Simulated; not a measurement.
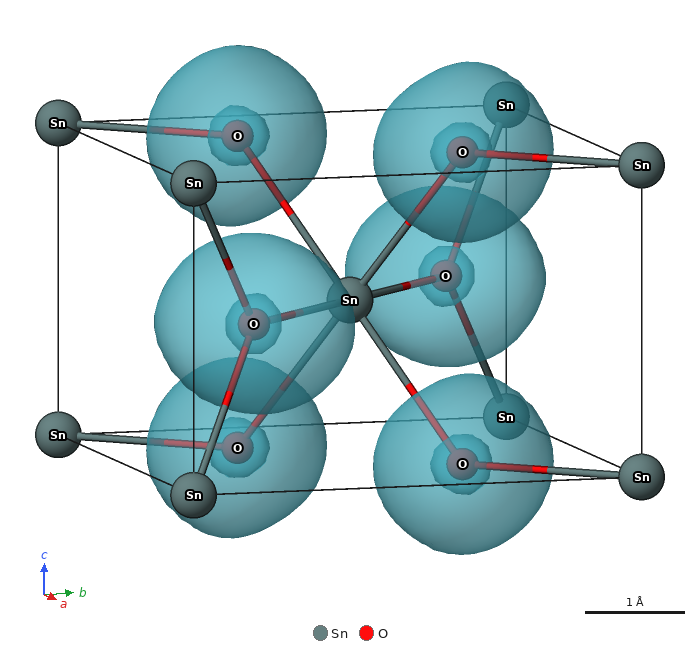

SnO₂. Isosurface of the electron localisation function at 0.6 (cyan), seen slightly off an axis. Core shells and regions of very low density are left out. Sticks mark near contacts.

Space group P4₂/mnm; computed pressure about 5 GPa in this cell.

Level of theory: DFT PBEsol, scalar-relativistic, plane waves, PAW.

**Describe the localisation domains.**

At this value the surface marks out four regions wrapped around O (the valence shell of each), counted in one cell of 6 atoms. Regions shared between cells count once. Along the contacts the grid gives the following. Sn–O (2.05 Å): the ELF peaks at about 0.80 in the valence shell of O, 0.6 Å from its nucleus, and is about 0.25 at the midpoint; no localised pair shows between them.

Time and hardware: the PBEsol single point behind this (6 atoms in its input) took 8 s on 8 threads of Arm Neoverse V2, with a peak memory of 0.65 GiB. The host was shared, so the time is rough. The program was a development build.
